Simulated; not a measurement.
# How the lattice of LuAs takes up heat

LuAs in the cubic space group Fm3̄m, with a = 5.608 Å. The phonons behind the curve were computed with PBEsol by linear response on a 4 × 4 × 4 mesh of wavevectors.

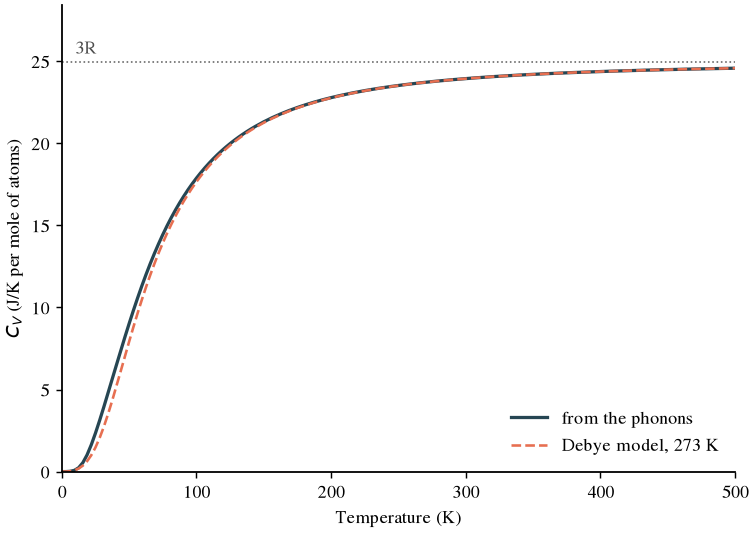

At 300 K the heat capacity is 23.9 J/K per mole of atoms, 96 % of the classical 3R = 24.9. Half of 3R is reached at 65 K and 90 % at 185 K. The highest phonon frequency is 206 cm⁻¹, which corresponds to 297 K: far below that temperature the stiffest modes are hardly excited. The dashed line is a Debye model with 273 K, taken from the second moment of the spectrum. It departs most near 38 K, where it is 1.3 J/K lower than the sum over the computed modes. All of this is harmonic, at constant volume.

The run (DFPT phonons, PBEsol, LuAs, 2 atoms, k-mesh 8×8×8, cutoff 1251.7 eV, q-mesh 4×4×4) took 2.5 min on 16 threads of Arm Neoverse V1, shared host.
